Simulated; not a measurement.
# Atoms in ZnP₂O₆

ZnP₂O₆, monoclinic, space group C2/c (No. 15), a = 9.619 Å, b = 8.730 Å, c = 4.946 Å and β = 108.4°. Cell and atoms were relaxed with LDA.

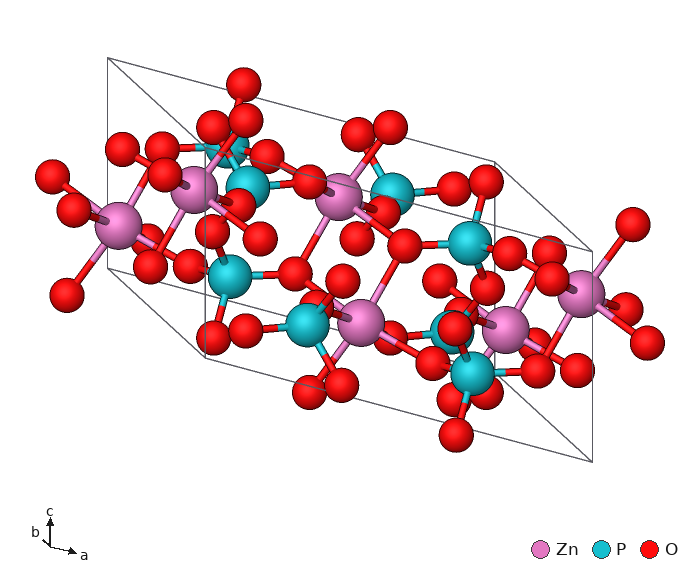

The frame is the conventional cell. Atoms beyond the cell are drawn where they complete the neighbours of those inside.

Around each Zn lie six O, four at 1.97–2.03 Å and two at 2.15 Å. Around each P lie four O, at the corners of a distorted tetrahedron, 1.48–1.60 Å away. The PO₄ tetrahedra share corners with one another. The bonds link all atoms into one three-dimensional net.

With 4 formula units in a cell of 394.2 Å³ the density is 3.76 g/cm³. Whether ZnP₂O₆ takes this structure at room conditions isn't tested here.

Measured cost: 5.5 min on 1 thread of Arm Neoverse V1, shared host (cell relaxation, LDA, ZnP2O6, 18 atoms, k-mesh 4×4×6, cutoff 420 eV).
